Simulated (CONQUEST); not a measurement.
## Run report: YI, density-of-states run

System: YI (P1, 8 atoms in the cell).
Method: Kohn-Sham DFT of a periodic cell, LDA-PZ, PseudoDojo NC LDA, no spin polarisation (CONQUEST 1.3).

The structure derives from a Materials Project entry. It belongs to a series of runs on one base structure; here: atoms moved at random by about 0.1 A.

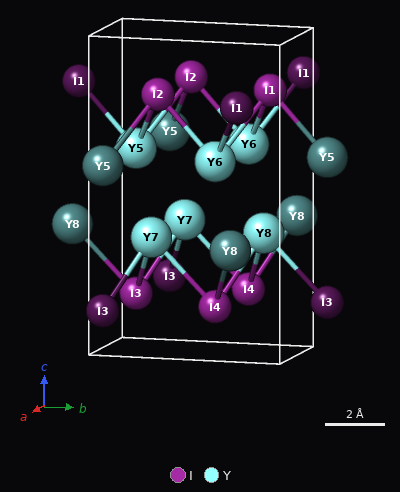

The structure (ball-and-stick view of the cell of the calculation, seen slightly off an axis; neighbours outside the cell are drawn fainter; atoms are numbered from 1 in the order of the input).

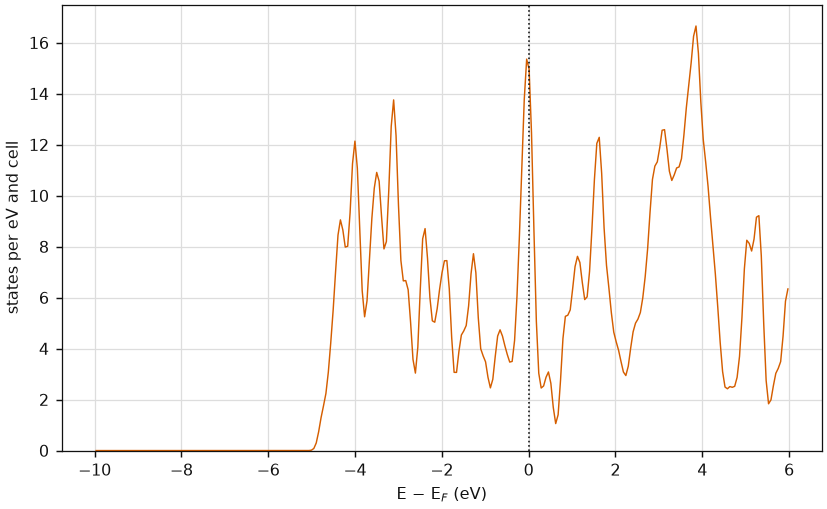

Density of states from the levels on the mesh of the run, whose fine structure reflects that mesh, with energies from the Fermi level of the run. At the top of the window the curve may fall because the computed bands end.

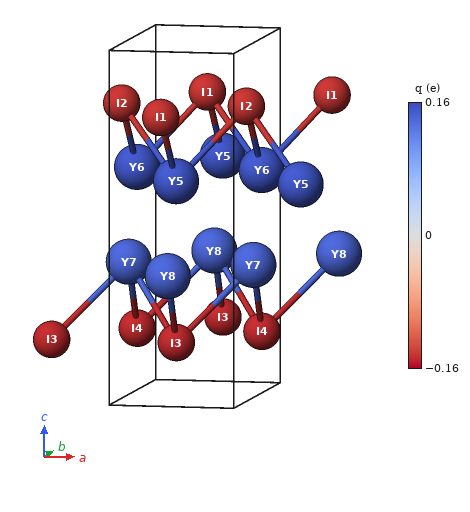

Mulliken charges, as the colour of each atom (ball-and-stick view of the cell of the calculation, seen slightly off an axis; bonded neighbours outside the cell are drawn too; atoms are numbered from 1 in the order of the input). By element: I −0.15 to −0.14 and Y +0.14 to +0.15 e.

The input that produced these results follows, with the program's output.

**Input file**
```
IO.Title YI
IO.Coordinates coords.dat
IO.FractionalAtomicCoords F
IO.Iprint 2
IO.Iprint_init 1
General.NumberOfSpecies 2
General.PseudopotentialType hamann
General.FunctionalType 1
General.DifferentFunctional T
AtomMove.TypeOfRun static
AtomMove.FullStress T
Grid.GridCutoff 120
DM.SolutionMethod diagon
Diag.MPMesh T
Diag.GammaCentred T
Diag.MPMeshX 6
Diag.MPMeshY 4
Diag.MPMeshZ 2
Diag.kT 0.00367493
minE.SCTolerance 1e-6
SC.MaxIters 100
IO.AtomChargeOutput T
IO.writeDOS T
IO.write_proj_DOS T
IO.DumpChargeDensity T
IO.DumpTotPot T
%block ChemicalSpeciesLabel
1 126.900 I
2 88.910 Y
%endblock
```

Launched with:
```bash
Conquest, then PostProcessCQ with the Process lines added to Conquest_input
```

**Log**
```
Simulation cell dimensions:     7.4757 a0 x    12.9483 a0 x    20.9372 a0

      Atomic coordinates (a0)
         Atom         X         Y         Z  Species
            1    3.5007   11.0927   17.2830        1
            2    7.2385    4.6185   17.2830        1
            3    3.5910    2.0432    3.5443        1
            4    7.3289    8.5173    3.5443        1
            5    3.5740    2.0454   13.0657        2
            6    7.3118    8.5195   13.0657        2
            7    0.2463    4.3249    7.9658        2
            8    3.9841   10.7991    7.9658        2

         Monkhorst-Pack mesh:   6 x   4 x   2 gamma-centred
        This calculation includes non-local pseudopotentials,
         with a maximum core radius of      8.83777598

    Job title: YI
    Job to be run: static calculation

    Ground state search:
      Support functions represented with PAO basis
      1:1 PAO to SF mapping
      Non-spin-polarised electrons
      Solving for the K matrix using diagonalisation
      Using Fermi-Dirac smearing

    Integration grid size:     40 x   64 x  108

    Integration grid spacing:  0.187 a0 x 0.202 a0 x 0.194 a0

    Number of species:  2
    --------------------------------------------------------
    |   #  mass (au)  Charge (e)  SF Rad (a0)  NSF  Label  |
    --------------------------------------------------------
    |   1    126.900       7.000        6.879    9  I      |
    |   2     88.910      11.000        9.104   13  Y      |
    --------------------------------------------------------
          SCF tolerance:                 0.00000100
          SCF iterations:               100

    The functional used will be LDA PZ81

           radial cut-off to be used is taken to be max PAO cut-off radius for this species:    6.503269

           greatest ang. mom. for making density from PAOs:  2

           radial cut-off to be used is taken to be max PAO cut-off radius for this species:    8.837776

           greatest ang. mom. for making density from PAOs:  2
    Minimum blocs/proc is     4320. Maximum blocs/proc is     4320
    set_atom_dens: In set_atomic_density, electrons :      72.000000000000
 matrix_size & matrix_size_padH =           88          88

    Screened ion int: energy:    -156.883778666828 Ha

    new_SC_potl: Starting.  Tolerance:  0.10000E-05

    PulayMixSC: Starting Pulay mixing, A_up =  0.500 A_dn =  0.500
    PulayMixSC: Spin non-polarised calculation.
          Harris-Foulkes Energy            :      -215.648687869700439 Ha
          GroundState Energy (E-(1/2)TS)   :      -215.654739332927761 Ha
          Free Energy (E-TS)               :      -215.660790796155084 Ha
          DFT Total Energy                 :      -215.609811671080138 Ha
          Total number of electrons        :        72.000000000001492
    PulayMixSC: Pulay iteration     1 residual:              0.95007E-03
          Harris-Foulkes Energy            :      -215.634593719178895 Ha
          GroundState Energy (E-(1/2)TS)   :      -215.640438641583870 Ha
          Free Energy (E-TS)               :      -215.646283563988817 Ha
          DFT Total Energy                 :      -215.602134934422850 Ha
          Total number of electrons        :        72.000105933007049
    PulayMixSC: Pulay iteration     2 residual:              0.47068E-03
          Harris-Foulkes Energy            :      -215.654817443965499 Ha
          GroundState Energy (E-(1/2)TS)   :      -215.661253452925763 Ha
          Free Energy (E-TS)               :      -215.667689461886027 Ha
          DFT Total Energy                 :      -215.434012903531368 Ha
          Total number of electrons        :        72.000160812356356
    PulayMixSC: Pulay iteration     3 residual:              0.85237E-03
          Harris-Foulkes Energy            :      -215.628390223589065 Ha
          GroundState Energy (E-(1/2)TS)   :      -215.634431029097755 Ha
          Free Energy (E-TS)               :      -215.640471834606444 Ha
          DFT Total Energy                 :      -215.622083835521664 Ha
          Total number of electrons        :        72.000181921672919
    PulayMixSC: Pulay iteration     4 residual:              0.17236E-03
          Harris-Foulkes Energy            :      -215.632880562360810 Ha
          GroundState Energy (E-(1/2)TS)   :      -215.638587310415119 Ha
          Free Energy (E-TS)               :      -215.644294058469427 Ha
          DFT Total Energy                 :      -215.579838290148672 Ha
          Total number of electrons        :        72.000200210902193
    PulayMixSC: Pulay iteration     5 residual:              0.43169E-03
          Harris-Foulkes Energy            :      -215.627558106922180 Ha
          GroundState Energy (E-(1/2)TS)   :      -215.633711392456888 Ha
          Free Energy (E-TS)               :      -215.639864677991625 Ha
          DFT Total Energy                 :      -215.626952333981706 Ha
          Total number of electrons        :        72.000209873698395
    PulayMixSC: Pulay iteration     6 residual:              0.52929E-04
          Harris-Foulkes Energy            :      -215.627514050405011 Ha
          GroundState Energy (E-(1/2)TS)   :      -215.633659601374262 Ha
          Free Energy (E-TS)               :      -215.639805152343513 Ha
          DFT Total Energy                 :      -215.627420167293735 Ha
          Total number of electrons        :        72.000214314324907
    PulayMixSC: Pulay iteration     7 residual:              0.18483E-04
          Harris-Foulkes Energy            :      -215.627516678075864 Ha
          GroundState Energy (E-(1/2)TS)   :      -215.633655882494935 Ha
          Free Energy (E-TS)               :      -215.639795086914035 Ha
          DFT Total Energy                 :      -215.627511829618300 Ha
          Total number of electrons        :        72.000214351655742
    PulayMixSC: Pulay iteration     8 residual:              0.42669E-05
          Harris-Foulkes Energy            :      -215.627519235977388 Ha
          GroundState Energy (E-(1/2)TS)   :      -215.633657035013982 Ha
          Free Energy (E-TS)               :      -215.639794834050548 Ha
          DFT Total Energy                 :      -215.627519082374562 Ha
          Total number of electrons        :        72.000213976196974
    PulayMixSC: Pulay iteration     9 residual:              0.82618E-06
    PulayMixSC: Reached SCF tolerance of  0.82618E-06 after      9 iterations
      | Number of electrons      =        72.000214
      |* band energy as 2Tr[K.H] =       -52.870472711753962 Ha
      |  screened ion-ion energy =      -156.883778666827681 Ha
      |  Ha correction           =         0.848242127249326 Ha
      |  XC correction           =        -6.721508424944011 Ha
      | GS Energy as E-(1/2)TS   =      -215.633657035013982 Ha
      | Free Energy as E-TS      =      -215.639794834050548 Ha
      |* Harris-Foulkes energy   =      -215.627519235977388 Ha
      |* DFT total energy        =      -215.627519082374562 Ha
      |  estimated accuracy      =        -0.000000153602826 Ha
    get_E_and_F: Change in energy during last step of electronic optimisation: -0.25579E-05

    BIBLIOGRAPHY: Please consider citing the following references in the conquest.bib file

    CONQUEST:         Bowler2002pt, Miyazaki2004, Nakata2020
    Basis:            Bowler2019
    DM:               Bowler:2006xr
    Pseudopotentials: Hamann2013, Bowler2019
    XC functional:    Perdew1981

    Warnings written to file Conquest_warnings; please check
```

**File PostProcessCQ.log**
```
CONQUEST charge density conversion and STM image simulation

D. R. Bowler (UCL) and A. Nakata (NIMS)

  Creating projected density of states (pDOS); also generating DOS

  Calculating density of states (DOS)
    Reading k-points from eigenvalues file, not setting from input file
    Fermi level:     -0.18124 Ha   (=    -4.932 eV)
  Reading bands between   -0.100E+13Ha and    0.100E+13Ha
  Bands     1 to    88 were written out by CONQUEST
  DOS lower limit set by user:     -0.78120 Ha
  DOS upper limit set by user:      0.21880 Ha
  Sigma set by user:     0.003000 Ha
  Dividing DOS into   501 bins of width     0.002048 Ha
 iDOS_low is    15.999999985600111
  DOS between      -0.793 Ha and Ef integrates to       40.000 electrons
  DOS between      -0.793 Ha and       0.231 Ha integrates to      110.401 electrons

  Calculating projected density of states (DOS)
    Resolving in l
    Producing pDOS for all atoms in cell
  Opening block file: hilbert_make_blk.dat
  Original run on        1 processors
  Results of integrating pDOS between      -0.793 and       0.231 Ha (electrons per atom).
       Atom       Total        l=0        l=1        l=2
          1       7.120      1.940      5.087      0.093
          2       7.120      1.940      5.087      0.093
          3       7.131      1.948      5.097      0.087
          4       7.131      1.948      5.097      0.087
          5       2.872      0.646      0.587      1.639
          6       2.872      0.646      0.587      1.639
          7       2.876      0.672      0.596      1.608
          8       2.876      0.672      0.596      1.608
  Integrated pDOS:      40.000 electrons
```

**Summary**

- outcome: converged
- space group (tolerance 0.01 Å): P1 (1)
- electrons treated: 72
- free energy: −5867.8577 eV
- Fermi energy of the self-consistent step: −4.932 eV
- gap on the k-point mesh: none (metallic)
- hardware: 1 thread of AMD EPYC (Zen 5), 16 GiB of memory available, shared host
- wall time: 19 s
- peak memory: 0.89 GiB

**Remarks**

Further notes kept with the run: read_and_write: Functional in input file differs to pseudopotential but proceeding: 1 -1012. Points of doubt noted for this run: small atomic basis.
